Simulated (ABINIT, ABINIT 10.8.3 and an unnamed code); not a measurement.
# Do two plane-wave codes agree on K2H4Pt (I4/mmm)?

Aim: repeat a many-body step on K2H4Pt (I4/mmm) in a second program.

Method: PBEsol and many-body steps on it, plane waves, in ABINIT 10.8.3 and the unnamed code.

## (1) The starting structure

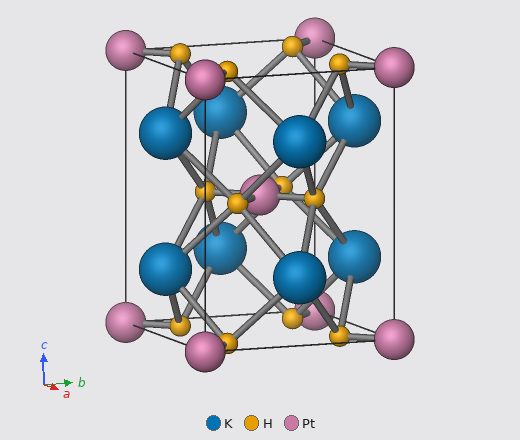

The starting structure, seen slightly off an axis (potassium blue, hydrogen orange, platinum pink). This picture shows the conventional cell, with its axes. Some periodic images of atoms are drawn too.

The cell and positions are those that the Materials Project relaxed with its own functionals (PBE, PBE+U or r2SCAN), kept fixed. Spin-orbit coupling is left out unless a step names it.

## (2) Empty states on the mesh, 2×2×2 mesh, 249 bands

This step: ABINIT 10.8.3; DFT, PBEsol, plane waves, norm-conserving pseudopotentials.

The sums over transitions need many empty states on a uniform mesh; this step solves for them.

File run.abi:

```
acell 3*1.0 Angstrom
rprim 
  -2.874560180000 2.874560180000 3.861188830000
  2.874560180000 -2.874560180000 3.861188830000
  2.874560180000 2.874560180000 -3.861188830000
ntypat 3
znucl 19 1 78
natom 7
typat 1 1 2 2 2 2 3
xred 
  0.250000000000 0.750000000000 0.500000000000
  0.750000000000 0.250000000000 0.500000000000
  0.202788050000 0.797211950000 0.000000000000
  0.202788050000 0.202788050000 0.405576100000
  0.797211950000 0.202788050000 0.000000000000
  0.797211950000 0.797211950000 0.594423900000
  0.000000000000 0.000000000000 0.000000000000
pp_dirpath "pseudos"
pseudos "K.upf, H.upf, Pt.upf"
ecut 38
ngkpt 2 2 2
nshiftk 1
shiftk 0 0 0
kptopt 1
chksymbreak 0
iscf -2
irdden 1
istwfk *1
nband 249
nbdbuf 22
tolwfr 1e-09
nstep 60
prtvol 0
indata_prefix "in"
outdata_prefix "out"
tmpdata_prefix "tmp"
```

Command:

```
$ OMP_NUM_THREADS=1 mpirun -n 4 abinit run.abi > log
```

Numbers of over 12 decimals in the logs are rounded to 6 here.

The log of the run:

```text
.Version 10.8.3 of ABINIT. v10.8.2 released Aug 2026.

 Symmetries : space group I4/m m m (#139); Bravais tI (body-center tetrag.)
[... echo of the input left out ...]
== DATASET  1 ==================================================================
-   mpi_nproc: 4, omp_nthreads: 1 (-1 if OMP is not activated)

--- !DatasetInfo
iteration_state: {dtset: 1, }
dimensions: {natom: 7, nkpt: 4, mband: 249, nsppol: 1, nspinor: 1, nspden: 1, mpw: 9692, }
cutoff_energies: {ecut:  38.0, pawecutdg:  -1.0, }
[...]
2.88962    2.88962    2.91826    2.92319    2.92362    2.92362    2.93617    2.93617
   2.94049    2.94049    2.94241    2.97721    2.97764    2.98260    2.98525    2.99793
   3.01494
 prteigrs : prtvol=0 or 1, do not print more k-points.

== END DATASET(S) ==============================================================
================================================================================

 -outvars: echo values of variables after computation  --------
            nband         249
             nkpt           4
          spgroup         139
 [... the other variables as echoed above ...]

 Calculation completed.
```

Run time: 2.7 min. Hardware: 4 MPI ranks of Intel Xeon Platinum 8488C (Sapphire Rapids), shared host; peak memory 0.54 GiB.

This step gave:

```
gap                                                           : 2.606 eV
k of the valence top                                          : 0.5, 0.5, 0
k of the conduction bottom                                    : 0.5, 0.5, 0.5
least direct gap                                              : 2.625 eV
k points computed                                             : 4
lowest point of the top converged band, above the valence top : 73.9856 eV
```

On this mesh the gap is 2.606 eV.

The density comes from a self-consistent run that is not shown.

## (3) Screening, 2×2×2 mesh, 104 bands, screening to 114.3 eV

The RPA dielectric matrix is built and inverted for each q.

This step: RPA screening on PBEsol, plane waves, norm-conserving pseudopotentials.

Edit run.abi of step 2 so:

```diff
@@ -25,10 +25,11 @@
 chksymbreak 0
-iscf -2
-irdden 1
 istwfk *1
-nband 249
-nbdbuf 22
-tolwfr 1e-09
-nstep 60
-prtvol 0
+occopt 1
+irdwfk 1
+optdriver 3
+nband 104
+ecuteps 4.2
+inclvkb 2
+awtr 1
+symchi 1
 indata_prefix "in"
```

The log of the run:

```text
.Version 10.8.3 of ABINIT. v10.8.2 released Aug 2026.

 Symmetries : space group I4/m m m (#139); Bravais tI (body-center tetrag.)
[... echo of the input left out ...]
== DATASET  1 ==================================================================
-   mpi_nproc: 4, omp_nthreads: 1 (-1 if OMP is not activated)

--- !DatasetInfo
iteration_state: {dtset: 1, }
dimensions: {natom: 7, nkpt: 4, mband: 104, nsppol: 1, nspinor: 1, nspden: 1, mpw: 9692, }
cutoff_energies: {ecut:  38.0, pawecutdg:  -1.0, }
electrons: {nelect:   4.00000000E+01, charge:   0.00000000E+00, occopt:   1.00000000E+00, tsmear:   1.00000000E-02, }

 SCREENING: Calculation of the susceptibility and dielectric matrices

 Based on a program developped by R.W. Godby, V. Olevano, G. Onida, and L. Reining.
 Incorporated in ABINIT by V. Olevano, G.-M. Rignanese, and M. Torrent.
.Using double precision arithmetic ; gwpc =  8

[... cell and pseudopotentials left out ...]
--------------------------------------------------------------------------------

 ==== K-mesh for the wavefunctions ====
 Number of points in the irreducible wedge :     4
[... list of points left out ...]
 Together with 16 symmetry operations and time-reversal symmetry
 yields     8 points in the full Brillouin Zone.

 ==== Q-mesh for the screening function ====
 Number of points in the irreducible wedge :     4
[... list of points left out ...]
 Together with 16 symmetry operations and time-reversal symmetry
 yields     8 points in the full Brillouin Zone.

 setmesh: FFT mesh size selected  =    45x   45x   45
          total number of points  =        91125

 vcoul_init : cutoff-mode = AUXILIARY_FUNCTION
 q-points for optical limit:   1
     1)      0.000010    0.000020    0.000030

- screening: taking advantage of time-reversal symmetry
- Maximum band index for partially occupied states nbvw = 20
- Remaining bands to be divided among processors   nbcw = 84
- Number of bands treated by each node ~21

 Number of electrons calculated from density =   40.0000; Expected =   40.0000
 average of density, n =  0.046445
 r_s =    1.7258
 omega_plasma =   20.7886 [eV]

 calculating chi0 at frequencies [eV] :
  1    0.000000E+00    0.000000E+00
  2    0.000000E+00    2.078861E+01

--------------------------------------------------------------------------------
  q-point number  1        q = ( 0.000000, 0.000000, 0.000000) [r.l.u.]
--------------------------------------------------------------------------------
[... chi0 elements left out ...]
 For q-point:  0.000010 0.000020 0.000030
  dielectric constant =   2.8154
  dielectric constant without local fields =   3.6549

  Average fulfillment of the sum rule on Im[epsilon] for q-point    1 :     54.76  [%]
[... wings left out ...]
  q-point number  2        q = ( 0.500000, 0.000000, 0.000000) [r.l.u.]
--------------------------------------------------------------------------------
[... chi0 elements left out ...]
  Average fulfillment of the sum rule on Im[epsilon] for q-point    2 :     61.96  [%]

 [... 2 further q-points ...]
```

Elapsed: 29 s, on 4 MPI ranks; peak memory 1.8 GiB; 1.9 min of CPU time.

Numbers from this step:

- ε∞ with local fields, on this mesh, along the program's q direction: 2.815
- the same without local fields: 3.655
- plasma frequency: 20.79 eV
- plane waves in the screening matrix: 339

Local fields lower ε∞ by 23 %. On a Γ-centred mesh this coarse the value itself is usually too large, while a short band sum pulls it down.

## (4) ABINIT, norm-conserving, Godby-Needs plasmon pole

The self-energy is evaluated for the states that the input lists, and the levels follow from it, in one-shot runs by the linearised quasiparticle equation.

This step: G0W0 on PBEsol, plane waves, norm-conserving pseudopotentials.

Edit run.abi of step 3 so:

```diff
@@ -28,8 +28,19 @@
 irdwfk 1
-optdriver 3
+optdriver 4
 nband 104
+gwcalctyp 0
+ecutsigx 38
+symsigma 1
+nkptgw 3
+kptgw 
+  0.5000000000 0.5000000000 0.0000000000
+  0.5000000000 0.5000000000 0.5000000000
+  0.0000000000 0.0000000000 0.0000000000
+bdgw 
+  19 22
+  18 22
+  18 22
 ecuteps 4.2
-inclvkb 2
-awtr 1
-symchi 1
+irdscr 1
+ppmodel 1
 indata_prefix "in"
```

The log of the run:

```text
.Version 10.8.3 of ABINIT. v10.8.2 released Aug 2026.

 Symmetries : space group I4/m m m (#139); Bravais tI (body-center tetrag.)
[... echo of the input left out ...]
== DATASET  1 ==================================================================
-   mpi_nproc: 4, omp_nthreads: 1 (-1 if OMP is not activated)

--- !DatasetInfo
iteration_state: {dtset: 1, }
dimensions: {natom: 7, nkpt: 4, mband: 104, nsppol: 1, nspinor: 1, nspden: 1, mpw: 9692, }
cutoff_energies: {ecut:  38.0, pawecutdg:  -1.0, }
electrons: {nelect:   4.00000000E+01, charge:   0.00000000E+00, occopt:   1.00000000E+00, tsmear:   1.00000000E-02, }

 SIGMA: Calculation of the GW corrections

 Based on a program developped by R.W. Godby, V. Olevano, G. Onida, and L. Reining.
 Incorporated in ABINIT by V. Olevano, G.-M. Rignanese, and M. Torrent.
.Using double precision arithmetic ; gwpc =  8

[... cell and pseudopotentials left out ...]
--------------------------------------------------------------------------------

 ==== K-mesh for the wavefunctions ====
 Number of points in the irreducible wedge :     4
[... list of points left out ...]
 Together with 16 symmetry operations and time-reversal symmetry
 yields     8 points in the full Brillouin Zone.

 ==== Q-mesh for screening function ====
 Number of points in the irreducible wedge :     4
[... list of points left out ...]
 Together with 16 symmetry operations and time-reversal symmetry
 yields     8 points in the full Brillouin Zone.

 vcoul_init : cutoff-mode = AUXILIARY_FUNCTION
 q-points for optical limit:   1
     1)      0.000010    0.000020    0.000030
 setmesh: FFT mesh size selected  =    72x   72x   72
          total number of points  =       373248

 Number of electrons calculated from density =   40.0000; Expected =   40.0000
 average of density, n =  0.046445
 r_s =    1.7258
 omega_plasma =   20.7886 [eV]

 === KS Band Gaps ===
  >>>> For spin  1
   Minimum direct gap =   2.6251 [eV], located at k-point      :   0.5000  0.5000  0.5000
   Fundamental gap    =   2.6060 [eV], Top of valence bands at :   0.5000  0.5000  0.0000
                                       Bottom of conduction at :   0.5000  0.5000  0.5000
 SIGMA fundamental parameters:
 PLASMON POLE MODEL  1
 number of plane-waves for SigmaX                 9657
 number of plane-waves for SigmaC and W            339
 number of plane-waves for wavefunctions          9657
 number of bands                                   104
 number of independent spin polarizations            1
 number of spinorial components                      1
 number of k-points in IBZ                           4
 number of q-points in IBZ                           4
 number of symmetry operations                      16
 number of k-points in BZ                            8
 number of q-points in BZ                            8
 number of frequencies for dSigma/dE                 9
 frequency step for dSigma/dE [eV]                0.25
 number of omega for Sigma on real axis              0
 max omega for Sigma on real axis  [eV]           0.00
 zcut for avoiding poles [eV]                     0.10

 EPSILON^-1 parameters (SCR file):
 dimension of the eps^-1 matrix on file            339
 dimension of the eps^-1 matrix used               339
 number of plane-waves for wavefunctions          9657
 number of bands                                   104
 number of q-points in IBZ                           4
 number of frequencies                               2
 number of real frequencies                          1
 number of imag frequencies                          1

 matrix elements of self-energy operator (all in [eV])

 Perturbative Calculation

--- !SelfEnergy_ee
iteration_state: {dtset: 1, }
kpoint     : [   0.500,    0.500,    0.000, ]
spin       : 1
KS_gap     :    3.641
QP_gap     :    5.441
Delta_QP_KS:    1.800
data: !SigmaeeData |
     Band     E0 <VxcDFT>   SigX SigC(E0)      Z dSigC/dE  Sig(E)    E-E0       E
       19   0.814 -19.621 -23.952   3.892   0.787  -0.271 -19.966  -0.345   0.470
       20   1.111 -17.314 -20.766   2.818   0.798  -0.253 -17.820  -0.506   0.605
       21   4.752 -10.342  -6.670  -2.153   0.852  -0.174  -9.048   1.294   6.046
       22   5.795  -8.415  -4.471  -2.504   0.855  -0.170  -7.184   1.230   7.026

--- !SelfEnergy_ee
iteration_state: {dtset: 1, }
kpoint     : [   0.500,    0.500,    0.500, ]
spin       : 1
KS_gap     :    2.625
QP_gap     :    4.185
Delta_QP_KS:    1.559
data: !SigmaeeData |
     Band     E0 <VxcDFT>   SigX SigC(E0)      Z dSigC/dE  Sig(E)    E-E0       E
       18   0.819 -19.638 -23.972   3.898   0.787  -0.271 -19.981  -0.343   0.476
       19   0.819 -19.638 -23.972   3.898   0.787  -0.271 -19.981  -0.343   0.476
[...]
--- !SelfEnergy_ee
iteration_state: {dtset: 1, }
kpoint     : [   0.000,    0.000,    0.000, ]
spin       : 1
KS_gap     :    4.989
QP_gap     :    6.983
Delta_QP_KS:    1.994
data: !SigmaeeData |
     Band     E0 <VxcDFT>   SigX SigC(E0)      Z dSigC/dE  Sig(E)    E-E0       E
[...]
20   0.797 -17.067 -20.605   2.892   0.792  -0.263 -17.579  -0.512   0.285
       21   5.785  -8.441  -4.168  -2.530   0.851  -0.176  -6.958   1.482   7.268
       22   6.309  -7.737  -3.708  -2.757   0.861  -0.161  -6.642   1.095   7.404

== END DATASET(S) ==============================================================
================================================================================

 -outvars: echo values of variables after computation  --------
           etotal      0.0000000000E+00
            nband         104
             nkpt           4
          spgroup         139
 [... the other variables as echoed above ...]

 Calculation completed.
```

It took 15 s on 4 MPI ranks; peak memory 1.7 GiB.

This step gave:

```yaml
g0w0_gap_on_the_points_computed: 4.164 eV
starting_gap_on_the_mesh: 2.606 eV
k_of_the_valence_top: 0.5, 0.5, 0
k_of_the_conduction_bottom: 0.5, 0.5, 0.5
z_at_the_valence_top: 0.798
z_at_the_conduction_bottom: 0.858
least_direct_g0w0_gap_on_the_computed_points: 4.185 eV
```

The gap on the mesh goes from 2.61 eV to 4.16 eV, a correction of +1.56 eV.

## (5) Screening, 2×2×2 mesh, 104 bands, screening to 114.3 eV

This step: RPA screening on PBEsol, plane waves, norm-conserving pseudopotentials.

Edit run.abi of step 4 so:

```diff
@@ -28,19 +28,14 @@
 irdwfk 1
-optdriver 4
+optdriver 3
 nband 104
-gwcalctyp 0
-ecutsigx 38
-symsigma 1
-nkptgw 3
-kptgw 
-  0.5000000000 0.5000000000 0.0000000000
-  0.5000000000 0.5000000000 0.5000000000
-  0.0000000000 0.0000000000 0.0000000000
-bdgw 
-  19 22
-  18 22
-  18 22
 ecuteps 4.2
-irdscr 1
-ppmodel 1
+inclvkb 2
+awtr 1
+symchi 1
+gwcalctyp 2
+nfreqre 16
+freqremax 40 eV
+nfreqim 8
+spmeth 1
+nomegasf 120
 indata_prefix "in"
```

The log of the run:

```text
.Version 10.8.3 of ABINIT. v10.8.2 released Aug 2026.

 Symmetries : space group I4/m m m (#139); Bravais tI (body-center tetrag.)
[... echo of the input left out ...]
== DATASET  1 ==================================================================
-   mpi_nproc: 4, omp_nthreads: 1 (-1 if OMP is not activated)

--- !DatasetInfo
iteration_state: {dtset: 1, }
dimensions: {natom: 7, nkpt: 4, mband: 104, nsppol: 1, nspinor: 1, nspden: 1, mpw: 9692, }
cutoff_energies: {ecut:  38.0, pawecutdg:  -1.0, }
electrons: {nelect:   4.00000000E+01, charge:   0.00000000E+00, occopt:   1.00000000E+00, tsmear:   1.00000000E-02, }

 SCREENING: Calculation of the susceptibility and dielectric matrices

 Based on a program developped by R.W. Godby, V. Olevano, G. Onida, and L. Reining.
 Incorporated in ABINIT by V. Olevano, G.-M. Rignanese, and M. Torrent.
.Using double precision arithmetic ; gwpc =  8

[... cell and pseudopotentials left out ...]
--------------------------------------------------------------------------------

 ==== K-mesh for the wavefunctions ====
 Number of points in the irreducible wedge :     4
[... list of points left out ...]
 Together with 16 symmetry operations and time-reversal symmetry
 yields     8 points in the full Brillouin Zone.

 ==== Q-mesh for the screening function ====
 Number of points in the irreducible wedge :     4
[... list of points left out ...]
 Together with 16 symmetry operations and time-reversal symmetry
 yields     8 points in the full Brillouin Zone.

 setmesh: FFT mesh size selected  =    45x   45x   45
          total number of points  =        91125

 vcoul_init : cutoff-mode = AUXILIARY_FUNCTION
 q-points for optical limit:   1
     1)      0.000010    0.000020    0.000030

- screening: taking advantage of time-reversal symmetry
- Maximum band index for partially occupied states nbvw = 20
- Remaining bands to be divided among processors   nbcw = 84
- Number of bands treated by each node ~21

 Number of electrons calculated from density =   40.0000; Expected =   40.0000
 average of density, n =  0.046445
 r_s =    1.7258
 omega_plasma =   20.7886 [eV]

 calculating chi0 at frequencies [eV] :
  1    0.000000E+00    0.000000E+00
  2    2.666667E+00    0.000000E+00
  3    5.333333E+00    0.000000E+00
[...]
23    0.000000E+00    5.294496E+01
 24    0.000000E+00    7.454708E+01

--------------------------------------------------------------------------------
  q-point number  1        q = ( 0.000000, 0.000000, 0.000000) [r.l.u.]
--------------------------------------------------------------------------------
[... chi0 elements left out ...]
  [... further frequencies ...]

 No. of calculated frequencies >  15, stop printing
 For q-point:  0.000010 0.000020 0.000030
  dielectric constant =   2.8362
  dielectric constant without local fields =   3.6921

  Average fulfillment of the sum rule on Im[epsilon] for q-point    1 :     54.77  [%]
[... wings left out ...]
  q-point number  2        q = ( 0.500000, 0.000000, 0.000000) [r.l.u.]
--------------------------------------------------------------------------------
[... chi0 elements left out ...]
  [... further frequencies ...]

 No. of calculated frequencies >  15, stop printing
  Average fulfillment of the sum rule on Im[epsilon] for q-point    2 :     61.97  [%]

 [... 2 further q-points ...]
```

Elapsed: 36 s, on 4 MPI ranks; peak memory 2.7 GiB; 2.4 min of CPU time.

This step gave:

* ε∞ with local fields, on this mesh, along the program's q direction: 2.836
* the same without local fields: 3.692
* plasma frequency: 20.79 eV
* plane waves in the screening matrix: 339

(Part 1 of 3 ends here.)

[Paths, hosts, dates, memory and timing lines, banners, echoed tables and standing remarks are left out of the program output.]

[Logs are printed without paths, hosts, clocks, repeated set-up lines and the standing remarks that a program may print on its own settings, such as how far it seeks lower states.]

[Runs of the session that timed out or met a known fault of the program may be left out.]

[Hosts, paths, dates, database ids (printed as entryN), source tags and the programs' standing remarks are cut or masked in the printed files.]

[G0W0 gaps are taken among the corrected bands and points alone; a level outside them can change the order at an edge.]

[Where the unnamed code stands beside ABINIT at settings called matched, ABINIT's density can come from a denser mesh and the files from another edition; pairs whose starting gaps differed by over 0.03 eV were left out, so agreement reads better than it is.]
